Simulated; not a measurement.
# AlN: a line through an energy map

How does the energy of AlN (Fm-3m, No. 225; 4 atoms in the cell) vary with amplitude of mode 12 (731 cm⁻¹), at amplitude of mode 10 (581 cm⁻¹) = −0.089 Å?

Program: an electronic-structure code. Level of theory: DFT LDA, scalar-relativistic, plane waves, PAW. These are calculated values, not measurements.

5 further runs of the same task are left out: 5 set aside as unsound or not needed.

### Step 1. The starting structure

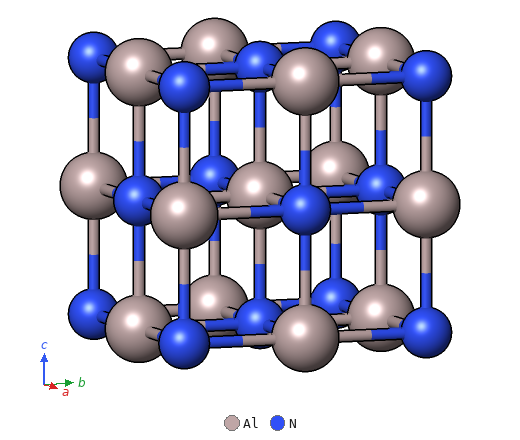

The starting structure, seen slightly off an axis (aluminium light grey, nitrogen blue). Atoms on the faces are drawn again on the opposite ones. The cell drawn here is the conventional one.

As a file:

```
Al N
1.0
     0.00000    2.00552    2.00552
     2.00552    0.00000    2.00552
     2.00552    2.00552    0.00000
Al N
1 1
Cartesian
  2.0055 2.0055 2.0055
  0.0000 0.0000 0.0000
```

It goes back to an entry of the Materials Project, which need not be the stable form.

This cell was relaxed beforehand with the same method: volume 8.07 Å³/atom, gap on the mesh 4.71 eV.

### Step 2. What is varied

The energy is mapped over two normal modes frozen in (zone-centre modes of the cell shown, which folds in the wave vector (0, 1/2, 1/2) of the primitive cell).

First coordinate, amplitude of mode 10 (581 cm⁻¹), largest displacement: 11 values from −0.089 Å. Second coordinate, amplitude of mode 12 (731 cm⁻¹), largest displacement: 11 values from −0.074 Å.

Nothing else is relaxed (the cell and all other modes fixed). Energies count from the relaxed high-symmetry cell. Points are written as (first, second).

The modes come from a phonon run on the reference cell, made beforehand.

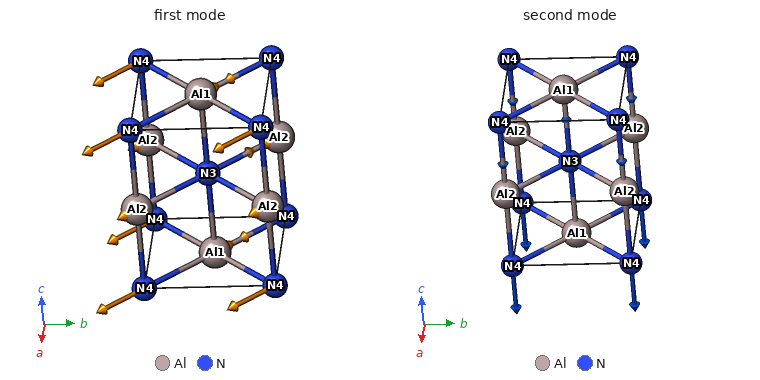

The reference structure; its two panels give the patterns of the first and the second mode as arrows.

The patterns, per unit of each coordinate (Å):

| atom | x1 | y1 | z1 | x2 | y2 | z2 |
| --- | --- | --- | --- | --- | --- | --- |
| Al1 | 0.000 | 0.213 | 0.000 | -0.015 | 0.000 | 0.000 |
| Al2 | 0.000 | -0.213 | 0.000 | 0.015 | 0.000 | 0.000 |
| N3 | 0.000 | 1.000 | 0.000 | 1.000 | 0.000 | 0.000 |
| N4 | 0.000 | -1.000 | 0.000 | -1.000 | 0.000 | 0.000 |

### Step 3. Point (−0.089 Å, −0.074 Å)

The input, input.yaml:

```yaml
crystal:
  lattice:
    - [0.0, -2.0055201245, -2.0055201245]
    - [0.0, 2.0055201245, -2.0055201245]
    - [4.0110402489, 0.0, 0.0]
  atoms:
    - { symbol: Al, position: [0.5047176582, 0.4952823418, 0.0002768981] }
    - { symbol: Al, position: [-0.0047176582, 0.0047176582, 0.4997231019] }
    - { symbol: "N", position: [0.5221887576, 0.4778112424, 0.4815509206] }
    - { symbol: "N", position: [-0.0221887576, 1.0221887576, 0.0184490794] }
basis:
  ecutwfc: 520.0
kpoints:
  mp_grid: { grid: [8, 8, 6] }
hamiltonian:
  xc: lda
scf:
  occupations: { method: gaussian, width: 0.05 }
output:
  forces: true
  stress: true
  eigenvalues: true
```

Started as:

```bash
> dft run input.yaml --threads 1 --pin off --max-ram 2048MiB --backend cpu --events-out ev --progress --plain --runs-dir out
```

What it wrote (excerpt; [...] marks lines left out):

```text
Warning: RAYON_NUM_THREADS=1 ignored (pool sized by the plan → 1); use --threads N
[...]
Pseudopotentials: kind: paw
Pseudopotential: Al, paw, valence charge 3, recommended cutoff 420 eV (normal), Al.paw
Pseudopotential: N, paw, valence charge 5, recommended cutoff 420 eV (normal), N.paw
Functional definition: SPW92
[...]
Crystal: 4 atoms, lattice volume = 32.266 Å³
Basis set: ecut = 520 eV, 855 PW (Γ)
Bands: 12, of which v1, the nominal top of the filled ones, is band 8 counted from 1 (7 counted from 0)
Symmetry: 4 space group operations
Space group: C2/m (ITA 12), of the structure as read, at distance tolerance 3.2e-5 Å
k-points: 114 of 384
[...]
SCF iter   1: F=—  HF=-1779.042850 eV  |F-HF|=—  |Δ(HF+E_count)|=         —  Δρ=1.00e-2  dr2=3.11e-2  ethr=1.77e-3  ⟨swp⟩=6.0  Hψ=9279  notcnv=0
[...]
SCF iter   6: F=-1779.032282 eV  HF=-1779.032282 eV  |F-HF|=6.76e-10  |Δ(HF+E_count)|=   3.91e-8  Δρ=5.81e-6  dr2=3.45e-9  ethr=6.25e-10  ⟨swp⟩=5.2  Hψ=6877  notcnv=0
[...]
SCF converged after 6 iterations
Free energy (F): -1779.032282 eV
[...]
E sigma→0 (E₀):  -1779.032282 eV
Fermi energy:    13.606395 eV
[...]
--- Forces (eV/Å), atoms counted from 1 ---
  atom   1  Al    -0.09691372     0.70820663     0.00000000
  atom   2  Al     0.09691372    -0.70820663     0.00000000
  atom   3  N      2.06396319     1.62900161     0.00000000
  atom   4  N     -2.06396319    -1.62900161     0.00000000
[...]
--- Stress (GPa, compression-positive) ---
        3.960756       1.106772       0.000000
        1.106773       7.837048       0.000000
        0.000000       0.000000      -0.051592
  P = ⅓ Tr σ = 3.9154 GPa (39.154 kbar)
--- Band table (eV; the first three rows and the last of 114) ---
  k-point 0: bands = ["-6.3690", "-1.8340", "3.7065", "8.3589", "8.4272", "11.0807", "11.1766", "11.3733", "16.1928", "16.6386", "17.1431", "22.8292"]
[...]
```

Wall time 6.5 s (1 thread of Arm Neoverse N1, shared host); peak memory 0.36 GiB.

That is 306 meV from the zero.

### Step 4. The run at (−0.089 Å, −0.059 Å)

The input, input.yaml:

```yaml
crystal:
  lattice:
    - [0.0, -2.0055201245, -2.0055201245]
    - [0.0, 2.0055201245, -2.0055201245]
    - [4.0110402489, 0.0, 0.0]
  atoms:
    - { symbol: Al, position: [0.5047176582, 0.4952823418, 0.0002215185] }
    - { symbol: Al, position: [-0.0047176582, 0.0047176582, 0.4997784815] }
    - { symbol: "N", position: [0.5221887576, 0.4778112424, 0.4852407365] }
    - { symbol: "N", position: [-0.0221887576, 1.0221887576, 0.0147592635] }
basis:
  ecutwfc: 520.0
kpoints:
  mp_grid: { grid: [8, 8, 6] }
hamiltonian:
  xc: lda
scf:
  occupations: { method: gaussian, width: 0.05 }
output:
  forces: true
  stress: true
  eigenvalues: true
```

Started as:

```bash
> dft run input.yaml --threads 1 --pin off --max-ram 2048MiB --backend cpu --events-out ev --progress --plain --runs-dir out
```

What it wrote (excerpt; [...] marks lines left out):

```text
Warning: RAYON_NUM_THREADS=1 ignored (pool sized by the plan → 1); use --threads N
[...]
[... 4 set-up lines as earlier in the session ...]
[...]
Crystal: 4 atoms, lattice volume = 32.266 Å³
Basis set: ecut = 520 eV, 855 PW (Γ)
Bands: 12, of which v1, the nominal top of the filled ones, is band 8 counted from 1 (7 counted from 0)
[... 2 set-up lines as earlier in the session ...]
k-points: 114 of 384
[...]
SCF iter   1: F=—  HF=-1779.097755 eV  |F-HF|=—  |Δ(HF+E_count)|=         —  Δρ=1.00e-2  dr2=3.11e-2  ethr=1.77e-3  ⟨swp⟩=6.0  Hψ=9252  notcnv=0
[...]
SCF iter   6: F=-1779.087178 eV  HF=-1779.087178 eV  |F-HF|=1.01e-9  |Δ(HF+E_count)|=   3.56e-8  Δρ=5.86e-6  dr2=3.33e-9  ethr=6.25e-10  ⟨swp⟩=5.2  Hψ=6755  notcnv=0
[...]
SCF converged after 6 iterations
Free energy (F): -1779.087178 eV
[...]
E sigma→0 (E₀):  -1779.087178 eV
Fermi energy:    13.603570 eV
[...]
--- Forces (eV/Å), atoms counted from 1 ---
  atom   1  Al    -0.06985195     0.70755769     0.00000000
  atom   2  Al     0.06985195    -0.70755769     0.00000000
  atom   3  N      1.64365881     1.62845750     0.00000000
  atom   4  N     -1.64365881    -1.62845750     0.00000000
[...]
--- Stress (GPa, compression-positive) ---
        2.860708       0.891678       0.000000
        0.891679       7.582130       0.000000
        0.000000       0.000000      -0.320968
  P = ⅓ Tr σ = 3.3740 GPa (33.740 kbar)
--- Band table (eV; the first three rows and the last of 114) ---
  k-point 0: bands = ["-6.3628", "-1.8459", "3.7060", "8.3656", "8.4334", "11.1229", "11.1631", "11.3584", "16.1450", "16.6372", "17.1900", "22.8342"]
[...]
```

Wall time 6.5 s (1 thread of Arm Neoverse N1, shared host); peak memory 0.36 GiB.

On the map this point reads 251 meV.

### Step 5. Point (−0.089 Å, −0.044 Å)

The input, input.yaml:

```yaml
crystal:
  lattice:
    - [0.0, -2.0055201245, -2.0055201245]
    - [0.0, 2.0055201245, -2.0055201245]
    - [4.0110402489, 0.0, 0.0]
  atoms:
    - { symbol: Al, position: [0.5047176582, 0.4952823418, 0.0001661389] }
    - { symbol: Al, position: [-0.0047176582, 0.0047176582, 0.4998338611] }
    - { symbol: "N", position: [0.5221887576, 0.4778112424, 0.4889305524] }
    - { symbol: "N", position: [-0.0221887576, 1.0221887576, 0.0110694476] }
basis:
  ecutwfc: 520.0
kpoints:
  mp_grid: { grid: [8, 8, 6] }
hamiltonian:
  xc: lda
scf:
  occupations: { method: gaussian, width: 0.05 }
output:
  forces: true
  stress: true
  eigenvalues: true
```

Started as:

```bash
> dft run input.yaml --threads 1 --pin off --max-ram 2048MiB --backend cpu --events-out ev --progress --plain --runs-dir out
```

What it wrote (excerpt; [...] marks lines left out):

```text
Warning: RAYON_NUM_THREADS=1 ignored (pool sized by the plan → 1); use --threads N
[...]
[... 4 set-up lines as earlier in the session ...]
[...]
Crystal: 4 atoms, lattice volume = 32.266 Å³
Basis set: ecut = 520 eV, 855 PW (Γ)
Bands: 12, of which v1, the nominal top of the filled ones, is band 8 counted from 1 (7 counted from 0)
[... 2 set-up lines as earlier in the session ...]
k-points: 114 of 384
[...]
SCF iter   1: F=—  HF=-1779.140282 eV  |F-HF|=—  |Δ(HF+E_count)|=         —  Δρ=1.00e-2  dr2=3.11e-2  ethr=1.77e-3  ⟨swp⟩=6.0  Hψ=9223  notcnv=0
[...]
SCF iter   6: F=-1779.129699 eV  HF=-1779.129699 eV  |F-HF|=1.33e-9  |Δ(HF+E_count)|=   2.89e-8  Δρ=5.88e-6  dr2=3.19e-9  ethr=6.22e-10  ⟨swp⟩=3.7  Hψ=6373  notcnv=0
[...]
SCF converged after 6 iterations
Free energy (F): -1779.129699 eV
[...]
E sigma→0 (E₀):  -1779.129699 eV
Fermi energy:    13.601392 eV
[...]
--- Forces (eV/Å), atoms counted from 1 ---
  atom   1  Al    -0.04791903     0.70707511     0.00000000
  atom   2  Al     0.04791903    -0.70707511     0.00000000
  atom   3  N      1.22836109     1.62798593     0.00000000
  atom   4  N     -1.22836109    -1.62798593     0.00000000
[...]
--- Stress (GPa, compression-positive) ---
        2.008603       0.672426       0.000000
        0.672427       7.383298       0.000000
        0.000000       0.000000      -0.531067
  P = ⅓ Tr σ = 2.9536 GPa (29.536 kbar)
--- Band table (eV; the first three rows and the last of 114) ---
  k-point 0: bands = ["-6.3580", "-1.8551", "3.7057", "8.3708", "8.4382", "11.1526", "11.1561", "11.3469", "16.1072", "16.6361", "17.2270", "22.8380"]
[...]
```

Run time: 6.6 s. Hardware: 1 thread of Arm Neoverse N1, shared host; peak memory 0.36 GiB.

That is 208 meV from the zero.

### Step 6. Grid point (−0.089 Å, −0.030 Å)

The input, input.yaml:

```yaml
crystal:
  lattice:
    - [0.0, -2.0055201245, -2.0055201245]
    - [0.0, 2.0055201245, -2.0055201245]
    - [4.0110402489, 0.0, 0.0]
  atoms:
    - { symbol: Al, position: [0.5047176582, 0.4952823418, 0.0001107593] }
    - { symbol: Al, position: [-0.0047176582, 0.0047176582, 0.4998892407] }
    - { symbol: "N", position: [0.5221887576, 0.4778112424, 0.4926203682] }
    - { symbol: "N", position: [-0.0221887576, 1.0221887576, 0.0073796318] }
basis:
  ecutwfc: 520.0
kpoints:
  mp_grid: { grid: [8, 8, 6] }
hamiltonian:
  xc: lda
scf:
  occupations: { method: gaussian, width: 0.05 }
output:
  forces: true
  stress: true
  eigenvalues: true
```

Started as:

```bash
> dft run input.yaml --threads 1 --pin off --max-ram 2048MiB --backend cpu --events-out ev --progress --plain --runs-dir out
```

What it wrote (excerpt; [...] marks lines left out):

```text
[...]
SCF converged after 6 iterations
Free energy (F): -1779.159977 eV
[...]
E sigma→0 (E₀):  -1779.159977 eV
Fermi energy:    13.599880 eV
[...]
--- Forces (eV/Å), atoms counted from 1 ---
  atom   1  Al    -0.02981748     0.70674068     0.00000000
  atom   2  Al     0.02981748    -0.70674068     0.00000000
  atom   3  N      0.81681638     1.62762173     0.00000000
  atom   4  N     -0.81681638    -1.62762173     0.00000000
[...]
--- Stress (GPa, compression-positive) ---
        1.401799       0.450043       0.000000
        0.450044       7.240940       0.000000
        0.000000       0.000000      -0.681486
  P = ⅓ Tr σ = 2.6538 GPa (26.538 kbar)
--- Band table (eV; the first three rows and the last of 114) ---
  k-point 0: bands = ["-6.3546", "-1.8616", "3.7055", "8.3745", "8.4417", "11.1451", "11.1799", "11.3388", "16.0799", "16.6353", "17.2536", "22.8406"]
[...]
```

Run time: 6.5 s. Hardware: 1 thread of Arm Neoverse N1, shared host; peak memory 0.36 GiB.

On the map this point reads 178 meV.

### Step 7. Point (−0.089 Å, −0.015 Å)

The input, input.yaml:

```yaml
crystal:
  lattice:
    - [0.0, -2.0055201245, -2.0055201245]
    - [0.0, 2.0055201245, -2.0055201245]
    - [4.0110402489, 0.0, 0.0]
  atoms:
    - { symbol: Al, position: [0.5047176582, 0.4952823418, 5.53796e-05] }
    - { symbol: Al, position: [-0.0047176582, 0.0047176582, 0.4999446204] }
    - { symbol: "N", position: [0.5221887576, 0.4778112424, 0.4963101841] }
    - { symbol: "N", position: [-0.0221887576, 1.0221887576, 0.0036898159] }
basis:
  ecutwfc: 520.0
kpoints:
  mp_grid: { grid: [8, 8, 6] }
hamiltonian:
  xc: lda
scf:
  occupations: { method: gaussian, width: 0.05 }
output:
  forces: true
  stress: true
  eigenvalues: true
```

Started as:

```bash
> dft run input.yaml --threads 1 --pin off --max-ram 2048MiB --backend cpu --events-out ev --progress --plain --runs-dir out
```

What it wrote (excerpt; [...] marks lines left out):

```text
Warning: RAYON_NUM_THREADS=1 ignored (pool sized by the plan → 1); use --threads N
[...]
[... 4 set-up lines as earlier in the session ...]
[...]
Crystal: 4 atoms, lattice volume = 32.266 Å³
Basis set: ecut = 520 eV, 855 PW (Γ)
Bands: 12, of which v1, the nominal top of the filled ones, is band 8 counted from 1 (7 counted from 0)
[... 2 set-up lines as earlier in the session ...]
k-points: 114 of 384
[...]
SCF iter   1: F=—  HF=-1779.188708 eV  |F-HF|=—  |Δ(HF+E_count)|=         —  Δρ=1.00e-2  dr2=3.11e-2  ethr=1.77e-3  ⟨swp⟩=6.0  Hψ=9233  notcnv=0
[...]
SCF iter   6: F=-1779.178107 eV  HF=-1779.178107 eV  |F-HF|=1.32e-9  |Δ(HF+E_count)|=  9.84e-10  Δρ=5.31e-6  dr2=2.58e-9  ethr=4.73e-10  ⟨swp⟩=2.9  Hψ=6555  notcnv=0
[...]
SCF converged after 6 iterations
Free energy (F): -1779.178107 eV
[...]
E sigma→0 (E₀):  -1779.178107 eV
Fermi energy:    13.599009 eV
[...]
--- Forces (eV/Å), atoms counted from 1 ---
  atom   1  Al    -0.01426034     0.70654462     0.00000000
  atom   2  Al     0.01426034    -0.70654462     0.00000000
  atom   3  N      0.40776763     1.62739351     0.00000000
  atom   4  N     -0.40776763    -1.62739351     0.00000000
[...]
--- Stress (GPa, compression-positive) ---
        1.038431       0.225564       0.000000
        0.225564       7.155376       0.000000
        0.000000       0.000000      -0.771904
  P = ⅓ Tr σ = 2.4740 GPa (24.740 kbar)
--- Band table (eV; the first three rows and the last of 114) ---
  k-point 0: bands = ["-6.3526", "-1.8656", "3.7054", "8.3767", "8.4437", "11.1406", "11.1942", "11.3341", "16.0634", "16.6348", "17.2697", "22.8421"]
[...]
```

Wall time 6.5 s (1 thread of Arm Neoverse N1, shared host); peak memory 0.36 GiB.

On the map this point reads 160 meV.

### Step 8. Changing settings: ecutwfc left out

input.yaml, as its differences from that of step 7:

```diff
@@ -10,4 +10,2 @@
     - { symbol: "N", position: [-0.0221887576, 1.0221887576, 0.0036898159] }
-basis:
-  ecutwfc: 520.0
 kpoints:
@@ -20,3 +18,3 @@
   forces: true
+  eigenvalues: true
   stress: true
-  eigenvalues: true
```

Started as:

```bash
> dft run input.yaml --threads 1 --pin off --max-ram 2048MiB --backend cpu --events-out ev --progress --plain --runs-dir out
```

What it wrote (excerpt; [...] marks lines left out):

```text
Warning: RAYON_NUM_THREADS=1 ignored (pool sized by the plan → 1); use --threads N
[...]
[... 4 set-up lines as earlier in the session ...]
[...]
Crystal: 4 atoms, lattice volume = 32.266 Å³
Basis set: ecut = 420 eV, 633 PW (Γ)
Bands: 12, of which v1, the nominal top of the filled ones, is band 8 counted from 1 (7 counted from 0)
[... 2 set-up lines as earlier in the session ...]
k-points: 114 of 384
[...]
SCF iter   1: F=—  HF=-1779.176110 eV  |F-HF|=—  |Δ(HF+E_count)|=         —  Δρ=9.90e-3  dr2=3.15e-2  ethr=1.77e-3  ⟨swp⟩=6.0  Hψ=9181  notcnv=0
[...]
SCF iter   6: F=-1779.165426 eV  HF=-1779.165426 eV  |F-HF|=1.36e-9  |Δ(HF+E_count)|=   4.56e-9  Δρ=5.06e-6  dr2=2.43e-9  ethr=3.93e-10  ⟨swp⟩=2.8  Hψ=6333  notcnv=0
[...]
SCF converged after 6 iterations
Free energy (F): -1779.165426 eV
[...]
E sigma→0 (E₀):  -1779.165426 eV
Fermi energy:    13.598381 eV
[...]
--- Forces (eV/Å), atoms counted from 1 ---
  atom   1  Al    -0.01412268     0.70611646     0.00000000
  atom   2  Al     0.01412268    -0.70611646     0.00000000
  atom   3  N      0.40801032     1.62804431     0.00000000
  atom   4  N     -0.40801032    -1.62804431     0.00000000
[...]
--- Stress (GPa, compression-positive) ---
        1.027865       0.228171       0.000000
        0.228171       7.138368       0.000000
        0.000000       0.000000      -0.785204
  P = ⅓ Tr σ = 2.4603 GPa (24.603 kbar)
--- Band table (eV; the first three rows and the last of 114) ---
  k-point 0: bands = ["-6.3534", "-1.8670", "3.7061", "8.3767", "8.4441", "11.1393", "11.1932", "11.3332", "16.0630", "16.6348", "17.2676", "22.8425"]
[...]
```

Run time: 5 s. Hardware: 1 thread of Arm Neoverse N1, shared host; peak memory 0.35 GiB.

| run | ending | energy change | pressure (GPa) | gap (eV) | force (eV/Å) | cycles | time |
| --- | --- | --- | --- | --- | --- | --- | --- |
| step 7 | converged | 0 | 2.5 | 4.53 | 1.68 | 6 | 6.5 s |
| variant | converged | +3.2 meV/atom | 2.5 | 4.53 | 1.68 | 6 | 5 s |

Changing the cutoff moves the energy by +3.2 meV/atom.

### Step 9. Point (−0.089 Å, 0.000 Å)

The input, input.yaml:

```yaml
crystal:
  lattice:
    - [0.0, -2.0055201245, -2.0055201245]
    - [0.0, 2.0055201245, -2.0055201245]
    - [4.0110402489, 0.0, 0.0]
  atoms:
    - { symbol: Al, position: [0.5047176582, 0.4952823418, 0.0] }
    - { symbol: Al, position: [-0.0047176582, 0.0047176582, 0.5] }
    - { symbol: "N", position: [0.5221887576, 0.4778112424, 0.5] }
    - { symbol: "N", position: [-0.0221887576, 1.0221887576, 0.0] }
basis:
  ecutwfc: 520.0
kpoints:
  mp_grid: { grid: [8, 8, 6] }
hamiltonian:
  xc: lda
scf:
  occupations: { method: gaussian, width: 0.05 }
output:
  forces: true
  stress: true
  eigenvalues: true
```

Started as:

```bash
> dft run input.yaml --threads 1 --pin off --max-ram 2048MiB --backend cpu --events-out ev --progress --plain --runs-dir out
```

What it wrote (excerpt; [...] marks lines left out):

```text
[...]
SCF converged after 6 iterations
Free energy (F): -1779.184144 eV
[...]
E sigma→0 (E₀):  -1779.184144 eV
Fermi energy:    13.598721 eV
[...]
--- Forces (eV/Å), atoms counted from 1 ---
  atom   1  Al     0.00000000     0.70647786     0.00000000
  atom   2  Al     0.00000000    -0.70647786     0.00000000
  atom   3  N      0.00000000     1.62730800     0.00000000
  atom   4  N      0.00000000    -1.62730800     0.00000000
[...]
--- Stress (GPa, compression-positive) ---
        0.917335       0.000000       0.000000
        0.000000       7.126803       0.000000
        0.000000       0.000000      -0.802201
  P = ⅓ Tr σ = 2.4140 GPa (24.140 kbar)
--- Band table (eV; the first three rows and the last of 84) ---
  k-point 0: bands = ["-6.3519", "-1.8669", "3.7053", "8.3775", "8.4444", "11.1391", "11.1990", "11.3325", "16.0579", "16.6346", "17.2751", "22.8427"]
[...]
```

It took 4.9 s on 1 thread of Arm Neoverse N1, shared host; peak memory 0.35 GiB.

On the map this point reads 154 meV.

### Step 10. What came out

```
amplitude of mode 12 (731 cm⁻¹), largest displacement (Å)  step  energy (meV)  slope (meV per Å)  pressure (GPa)  band gap on the k-mesh (eV)  largest force on an atom (eV/Å)
                                                   −0.074     3           306              −4131            3.92                        4.466                             2.63
                                                   −0.059     4           251              −3289            3.37                        4.490                             2.31
                                                   −0.044     5           208              −2458            2.95                        4.509                             2.04
                                                   −0.030     6           178              −1635            2.65                        4.522                             1.82
                                                   −0.015     7           160               −816            2.47                        4.530                             1.68
                                                    0.000     9           154                  0            2.41                        4.532                             1.63
                                                    0.015     –           160                816            2.47                        4.530                             1.68
                                                    0.030     –           178               1635            2.65                        4.522                             1.82
                                                    0.044     –           208               2458            2.95                        4.509                             2.04
                                                    0.059     –           251               3289            3.37                        4.490                             2.31
                                                    0.074     –           306               4131            3.92                        4.466                             2.63
```

Energies count from the relaxed high-symmetry cell. Rows without a step come from runs not printed here or follow by symmetry. Slopes come from the forces (and the stress, where the cell changes), not from differences of energies.

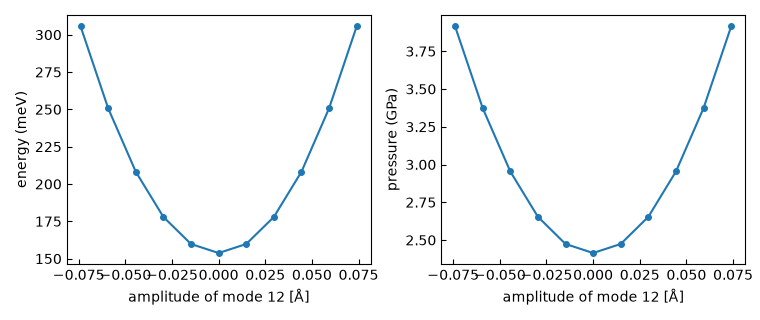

Energy and pressure along the line.

| run | outcome |
| --- | --- |
| step 8, run with ecutwfc left out (against step 7) | +3.2 meV/atom |

In words: The lowest point of the line is at 0.000 Å, 154 meV from the zero. Energies and slopes round the minimum, fitted together, put the minimum at 0.0000 Å, with a curvature of about 55000 meV per Å². The highest point computed, at −0.074 Å, lies 152 meV above the lowest. This is one cut through a surface in two coordinates; the map's lowest point lies off it. A rigid map gives upper bounds: relaxing the other coordinates can only lower a point.

These are semilocal Kohn-Sham gaps, which aren't the measured quantity. Such gaps usually fall short of the measured ones.
